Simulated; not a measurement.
# How the atoms sit in NaMgF₃

NaMgF₃ (space group P4/mbm, No. 127), a = 5.423 Å and c = 3.919 Å. Cell and atoms were relaxed with PBEsol.

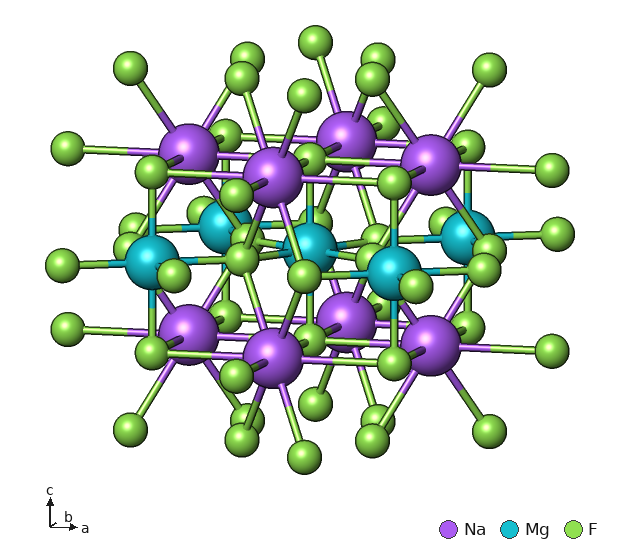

Atoms beyond the cell are drawn where they complete the neighbours of those inside.

**How many F atoms surround each Na, and how far away?** Eight F, four at 2.42 Å and four at 2.71 Å.

**By how many F atoms is Mg surrounded, and in which shape?** Six F, at the corners of an octahedron, 1.96–1.98 Å away.

Run time: 4.3 s on 4 threads of Intel Xeon Platinum 8488C (Sapphire Rapids), shared host (cell relaxation, PBEsol, NaMgF3, 10 atoms, k-mesh 4×4×6, cutoff 420 eV).
